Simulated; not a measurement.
# Cu: tests of the settings, part 2 of 2

This session on Cu sets out to make a base run at the listed cell, then test the mixing step, then sweep the length of the Broyden history.

DFT PBEsol, scalar-relativistic, plane waves, PAW. Earlier steps stand in the parts before.

### 8 Mixing step: 1

Contents of input.yaml:

```yaml
crystal:
  lattice:
    - [-1.44279332, 1.44279332, 1.37608145]
    - [1.44279332, -1.44279332, 1.37608145]
    - [1.44279332, 1.44279332, -1.37608145]
  atoms:
    - { symbol: Cu, position: [0.0, 0.0, 0.0] }
basis:
  ecutwfc: 420
kpoints:
  mp_grid: { grid: [20, 20, 20] }
hamiltonian:
  xc: pbesol
scf:
  occupations: { method: gaussian, width: 0.1 }
  mixing: { beta: 1.0 }
  max_iter: 120
  lower_state_search: "off"
  initial_density: { chi_scale: 0, normalization: atom }
output:
  forces: true
  stress: true
  eigenvalues: true
```

Launch:

```bash
$ dft run input.yaml --threads 1 --pin off --max-ram 2560MiB --backend cpu --events-out ev --progress --plain --runs-dir out
```

The program printed, shortened:

```text
Warning: RAYON_NUM_THREADS=1 ignored (pool sized by the plan → 1); use --threads N
[...]
Pseudopotentials: kind: paw
Pseudopotential: Cu, paw, valence charge 19, recommended cutoff 420 eV (normal), Cu.paw
Functional definition: PBEsol
[...]
Crystal: 1 atoms, lattice volume = 11.458 Å³
Basis set: ecut = 420 eV, 225 PW (Γ), exchange–correlation on 36×36×36 points (8 copies of the dense FFT grid, shifted against one another)
Bands: 14, of which v1, the nominal top of the filled ones, is band 10 counted from 1 (9 counted from 0)
Symmetry: 16 space group operations
Space group: I4/mmm (ITA 139), of the structure as read, at distance tolerance 2.3e-5 Å
k-points: 641 of 8000
[...]
SCF iter   1: F=—  HF=-6589.829619 eV  |F-HF|=—  |Δ(HF+E_count)|=         —  Δρ=2.86e-1  dr2=5.70e0  ethr=3.10e-3  ⟨swp⟩=5.3  Hψ=44108  notcnv=0
[...]
SCF iter   8: F=-6588.733082 eV  HF=-6588.733082 eV  |F-HF|=2.08e-8  |Δ(HF+E_count)|=   4.73e-7  Δρ=2.12e-5  dr2=3.31e-8  ethr=5.26e-10  ⟨swp⟩=4.9  Hψ=37561  notcnv=0
the search or the solves at the SCF's close seem to have found levels that the self-consistency loop had missed (the run counts 1). By its estimate they hold under 1e-12 electrons; where the run keeps them, the occupations were computed again with them
[...]
SCF converged after 8 iterations
Free energy (F): -6588.733082 eV
[...]
E sigma→0 (E₀):  -6588.731988 eV
Entropy (-TS):   -0.002188 eV (-2.188 meV/atom)
Fermi energy:    17.251271 eV
[...]
--- Forces (eV/Å), atoms counted from 1 ---
  atom   1  Cu     0.00000000     0.00000000     0.00000000
[...]
--- Stress (GPa, compression-positive) ---
       -1.240136       0.000000       0.000000
        0.000000      -1.240136       0.000000
        0.000000       0.000000      -1.793630
  P = ⅓ Tr σ = -1.4246 GPa (-14.246 kbar)
--- Band table (eV; the first three rows and the last of 641) ---
  k-point 0: bands = ["-95.0902", "-52.5461", "-52.5405", "-52.5405", "7.5688", "13.9363", "14.1349", "14.1349", "15.0268", "15.2403", "42.0931", "42.0931", "43.3523", "45.8398"]
[...]
```

Run time: 10 s. Hardware: 1 thread of Arm Neoverse V1, shared host; peak memory 0.35 GiB.

This run gives -6588.7320 eV/atom at zero smearing, pressure -1.42 GPa and no gap on the mesh.

### 9 Summary: the mixing step

All start from plain superposed atomic densities.

```tsv
mixing step	converged	SCF cycles	energy above the lowest (meV/atom)	CPU time
0.2	yes	6	0.00	6.8 s
0.4	yes	7	0.00	7.4 s
0.6	yes	8	0.00	8 s
0.8	yes	8	0.00	8.6 s
1	yes	8	0.00	10 s
```

Times: CPU seconds on a shared machine, a rough guide.

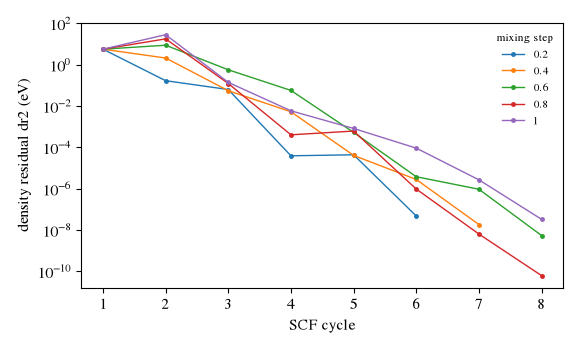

Density residual by cycle (the first 60 at most).

### 10 Length of the Broyden history set to 1

Edit input.yaml of step 8 so:

```diff
@@ -15,3 +15,3 @@
   occupations: { method: gaussian, width: 0.1 }
-  mixing: { beta: 1.0 }
+  mixing: { ndim: 1, algorithm: broyden }
   max_iter: 120
```

Launch:

```bash
$ dft run input.yaml --threads 1 --pin off --max-ram 2560MiB --backend cpu --events-out ev --progress --plain --runs-dir out
```

The program printed, shortened:

```text
Warning: RAYON_NUM_THREADS=1 ignored (pool sized by the plan → 1); use --threads N
[...]
[... 3 set-up lines as earlier in the session ...]
[...]
Crystal: 1 atoms, lattice volume = 11.458 Å³
Basis set: ecut = 420 eV, 225 PW (Γ), exchange–correlation on 36×36×36 points (8 copies of the dense FFT grid, shifted against one another)
Bands: 14, of which v1, the nominal top of the filled ones, is band 10 counted from 1 (9 counted from 0)
[... 2 set-up lines as earlier in the session ...]
k-points: 641 of 8000
[...]
SCF iter   1: F=—  HF=-6589.829618 eV  |F-HF|=—  |Δ(HF+E_count)|=         —  Δρ=2.86e-1  dr2=5.70e0  ethr=3.10e-3  ⟨swp⟩=5.3  Hψ=44108  notcnv=0
[...]
SCF iter  10: F=-6588.733082 eV  HF=-6588.733082 eV  |F-HF|=8.23e-9  |Δ(HF+E_count)|=   2.07e-8  Δρ=1.52e-5  dr2=1.25e-8  ethr=5.26e-10  ⟨swp⟩=5.0  Hψ=38637  notcnv=0
[...]
SCF converged after 10 iterations
Stability not checked: this state was not tested for a lower state beside it, because the mixer in use, unlike msr1, does not test its closes by its own steps (another_mixer; see scf.mixing.algorithm and scf.lower_state_search)
Free energy (F): -6588.733082 eV
[...]
E sigma→0 (E₀):  -6588.731988 eV
Entropy (-TS):   -0.002188 eV (-2.188 meV/atom)
Fermi energy:    17.251122 eV
[...]
--- Forces (eV/Å), atoms counted from 1 ---
  atom   1  Cu     0.00000000     0.00000000     0.00000000
[...]
--- Stress (GPa, compression-positive) ---
       -1.239627       0.000000       0.000000
        0.000000      -1.239627       0.000000
       -0.000000      -0.000000      -1.793237
  P = ⅓ Tr σ = -1.4242 GPa (-14.242 kbar)
--- Band table (eV; the first three rows and the last of 641) ---
  k-point 0: bands = ["-95.0905", "-52.5464", "-52.5408", "-52.5408", "7.5688", "13.9361", "14.1347", "14.1347", "15.0266", "15.2401", "42.0931", "42.0931", "43.3523", "45.8397"]
[...]
```

Wall time 8.8 s (1 thread of Arm Neoverse V1, shared host); peak memory 0.35 GiB.

This run gives -6588.7320 eV/atom at zero smearing, pressure -1.42 GPa and no gap on the mesh.

### 11 Length of the Broyden history: 3

Edit input.yaml of step 10 so:

```diff
@@ -15,3 +15,3 @@
   occupations: { method: gaussian, width: 0.1 }
-  mixing: { ndim: 1, algorithm: broyden }
+  mixing: { ndim: 3, algorithm: broyden }
   max_iter: 120
```

Launch:

```bash
$ dft run input.yaml --threads 1 --pin off --max-ram 2560MiB --backend cpu --events-out ev --progress --plain --runs-dir out
```

The program printed, shortened:

```text
Warning: RAYON_NUM_THREADS=1 ignored (pool sized by the plan → 1); use --threads N
[...]
[... 3 set-up lines as earlier in the session ...]
[...]
Crystal: 1 atoms, lattice volume = 11.458 Å³
Basis set: ecut = 420 eV, 225 PW (Γ), exchange–correlation on 36×36×36 points (8 copies of the dense FFT grid, shifted against one another)
Bands: 14, of which v1, the nominal top of the filled ones, is band 10 counted from 1 (9 counted from 0)
[... 2 set-up lines as earlier in the session ...]
k-points: 641 of 8000
[...]
SCF iter   1: F=—  HF=-6589.829618 eV  |F-HF|=—  |Δ(HF+E_count)|=         —  Δρ=2.86e-1  dr2=5.70e0  ethr=3.10e-3  ⟨swp⟩=5.3  Hψ=44108  notcnv=0
[...]
SCF iter   9: F=-6588.733082 eV  HF=-6588.733082 eV  |F-HF|=3.12e-8  |Δ(HF+E_count)|=   9.03e-8  Δρ=2.52e-5  dr2=3.86e-8  ethr=5.26e-10  ⟨swp⟩=6.6  Hψ=41954  notcnv=0
[...]
SCF converged after 9 iterations
Stability not checked: this state was not tested for a lower state beside it, because the mixer in use, unlike msr1, does not test its closes by its own steps (another_mixer; see scf.mixing.algorithm and scf.lower_state_search)
Free energy (F): -6588.733082 eV
[...]
E sigma→0 (E₀):  -6588.731988 eV
Entropy (-TS):   -0.002188 eV (-2.188 meV/atom)
Fermi energy:    17.251282 eV
[...]
--- Forces (eV/Å), atoms counted from 1 ---
  atom   1  Cu     0.00000000     0.00000000     0.00000000
[...]
--- Stress (GPa, compression-positive) ---
       -1.240101       0.000000       0.000000
        0.000000      -1.240101      -0.000000
        0.000000      -0.000000      -1.793625
  P = ⅓ Tr σ = -1.4246 GPa (-14.246 kbar)
--- Band table (eV; the first three rows and the last of 641) ---
  k-point 0: bands = ["-95.0902", "-52.5461", "-52.5405", "-52.5405", "7.5688", "13.9363", "14.1349", "14.1349", "15.0269", "15.2403", "42.0931", "42.0931", "43.3523", "45.8398"]
[...]
```

Run time: 8.2 s. Hardware: 1 thread of Arm Neoverse V1, shared host; peak memory 0.35 GiB.

This run gives -6588.7320 eV/atom at zero smearing, pressure -1.42 GPa and no gap on the mesh.

### 12 Length of the Broyden history set to 8

Edit input.yaml of step 11 so:

```diff
@@ -15,3 +15,3 @@
   occupations: { method: gaussian, width: 0.1 }
-  mixing: { ndim: 3, algorithm: broyden }
+  mixing: { ndim: 8, algorithm: broyden }
   max_iter: 120
```

Launch:

```bash
$ dft run input.yaml --threads 1 --pin off --max-ram 2560MiB --backend cpu --events-out ev --progress --plain --runs-dir out
```

The program printed, shortened:

```text
Warning: RAYON_NUM_THREADS=1 ignored (pool sized by the plan → 1); use --threads N
[...]
[... 3 set-up lines as earlier in the session ...]
[...]
Crystal: 1 atoms, lattice volume = 11.458 Å³
Basis set: ecut = 420 eV, 225 PW (Γ), exchange–correlation on 36×36×36 points (8 copies of the dense FFT grid, shifted against one another)
Bands: 14, of which v1, the nominal top of the filled ones, is band 10 counted from 1 (9 counted from 0)
[... 2 set-up lines as earlier in the session ...]
k-points: 641 of 8000
[...]
SCF iter   1: F=—  HF=-6589.829618 eV  |F-HF|=—  |Δ(HF+E_count)|=         —  Δρ=2.86e-1  dr2=5.70e0  ethr=3.10e-3  ⟨swp⟩=5.3  Hψ=44108  notcnv=0
[...]
SCF iter   7: F=-6588.733082 eV  HF=-6588.733082 eV  |F-HF|=1.19e-8  |Δ(HF+E_count)|=   2.25e-6  Δρ=1.04e-5  dr2=1.00e-8  ethr=5.26e-10  ⟨swp⟩=5.3  Hψ=40698  notcnv=0
[...]
SCF converged after 7 iterations
Stability not checked: this state was not tested for a lower state beside it, because the mixer in use, unlike msr1, does not test its closes by its own steps (another_mixer; see scf.mixing.algorithm and scf.lower_state_search)
Free energy (F): -6588.733082 eV
[...]
E sigma→0 (E₀):  -6588.731988 eV
Entropy (-TS):   -0.002188 eV (-2.188 meV/atom)
Fermi energy:    17.251272 eV
[...]
--- Forces (eV/Å), atoms counted from 1 ---
  atom   1  Cu     0.00000000     0.00000000     0.00000000
[...]
--- Stress (GPa, compression-positive) ---
       -1.240108      -0.000000       0.000000
       -0.000000      -1.240108       0.000000
        0.000000      -0.000000      -1.793598
  P = ⅓ Tr σ = -1.4246 GPa (-14.246 kbar)
--- Band table (eV; the first three rows and the last of 641) ---
  k-point 0: bands = ["-95.0902", "-52.5462", "-52.5406", "-52.5406", "7.5688", "13.9363", "14.1349", "14.1349", "15.0268", "15.2403", "42.0931", "42.0931", "43.3523", "45.8398"]
[...]
```

It took 7.4 s on 1 thread of Arm Neoverse V1, shared host; peak memory 0.35 GiB.

This run gives -6588.7320 eV/atom at zero smearing, pressure -1.42 GPa and no gap on the mesh.

### 13 Length of the Broyden history: 16

Edit input.yaml of step 12 so:

```diff
@@ -15,3 +15,3 @@
   occupations: { method: gaussian, width: 0.1 }
-  mixing: { ndim: 8, algorithm: broyden }
+  mixing: { ndim: 16, algorithm: broyden }
   max_iter: 120
```

Launch:

```bash
$ dft run input.yaml --threads 1 --pin off --max-ram 2560MiB --backend cpu --events-out ev --progress --plain --runs-dir out
```

The program printed, shortened:

```text
Warning: RAYON_NUM_THREADS=1 ignored (pool sized by the plan → 1); use --threads N
[...]
[... 3 set-up lines as earlier in the session ...]
[...]
Crystal: 1 atoms, lattice volume = 11.458 Å³
Basis set: ecut = 420 eV, 225 PW (Γ), exchange–correlation on 36×36×36 points (8 copies of the dense FFT grid, shifted against one another)
Bands: 14, of which v1, the nominal top of the filled ones, is band 10 counted from 1 (9 counted from 0)
[... 2 set-up lines as earlier in the session ...]
k-points: 641 of 8000
[...]
SCF iter   1: F=—  HF=-6589.829618 eV  |F-HF|=—  |Δ(HF+E_count)|=         —  Δρ=2.86e-1  dr2=5.70e0  ethr=3.10e-3  ⟨swp⟩=5.3  Hψ=44108  notcnv=0
[...]
SCF iter   7: F=-6588.733082 eV  HF=-6588.733082 eV  |F-HF|=1.19e-8  |Δ(HF+E_count)|=   2.25e-6  Δρ=1.04e-5  dr2=1.00e-8  ethr=5.26e-10  ⟨swp⟩=5.3  Hψ=40698  notcnv=0
[...]
SCF converged after 7 iterations
Stability not checked: this state was not tested for a lower state beside it, because the mixer in use, unlike msr1, does not test its closes by its own steps (another_mixer; see scf.mixing.algorithm and scf.lower_state_search)
Free energy (F): -6588.733082 eV
[...]
E sigma→0 (E₀):  -6588.731988 eV
Entropy (-TS):   -0.002188 eV (-2.188 meV/atom)
Fermi energy:    17.251272 eV
[...]
--- Forces (eV/Å), atoms counted from 1 ---
  atom   1  Cu     0.00000000     0.00000000     0.00000000
[...]
--- Stress (GPa, compression-positive) ---
       -1.240108      -0.000000       0.000000
       -0.000000      -1.240108       0.000000
        0.000000      -0.000000      -1.793598
  P = ⅓ Tr σ = -1.4246 GPa (-14.246 kbar)
--- Band table (eV; the first three rows and the last of 641) ---
  k-point 0: bands = ["-95.0902", "-52.5462", "-52.5406", "-52.5406", "7.5688", "13.9363", "14.1349", "14.1349", "15.0268", "15.2403", "42.0931", "42.0931", "43.3523", "45.8398"]
[...]
```

Run time: 7.6 s. Hardware: 1 thread of Arm Neoverse V1, shared host; peak memory 0.35 GiB.

Read-out: -6588.7320 eV/atom at zero smearing, pressure -1.42 GPa and no gap on the mesh.

### 14 The sweep of the length of the Broyden history side by side

All start from plain superposed atomic densities. The mixer is switched to Broyden's for this series.

```tsv
length of the Broyden history	converged	SCF cycles	energy above the lowest (meV/atom)	CPU time
1	yes	10	0.00	8.8 s
3	yes	9	0.00	8.2 s
8	yes	7	0.00	7.4 s
16	yes	7	0.00	7.6 s
```

Times: CPU seconds on a shared machine, a rough guide.

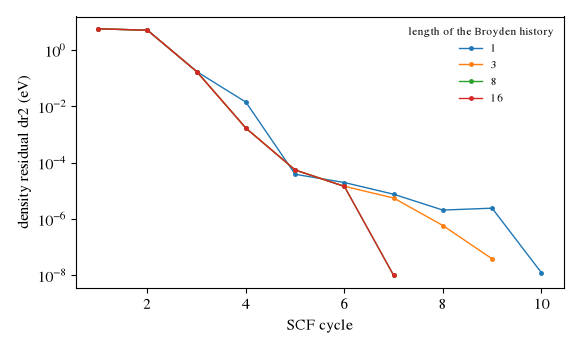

Density residual by cycle (the first 60 at most).

### 15 Results

The summary covers parts 1 to 2.

| quantity | value |
| --- | --- |
| base run | pressure -1.4 GPa, largest force 0.00 eV/Å, no gap on the mesh |
| fewest cycles, mixing step | 6 with 0.2 |
| fewest cycles, length of the Broyden history | 7 with 8 and 16 |

Cycles by mixing step: 6 for 0.2, up to 8 for 0.6, 0.8 and 1. All converged runs end on the same energy: here the setting changes the path, not the answer. The default mixer learns its step from the history of residuals, so the typed step mostly sets the first cycles. Cycles by length of the Broyden history: 7 for 8 and 16, up to 10 for 1.
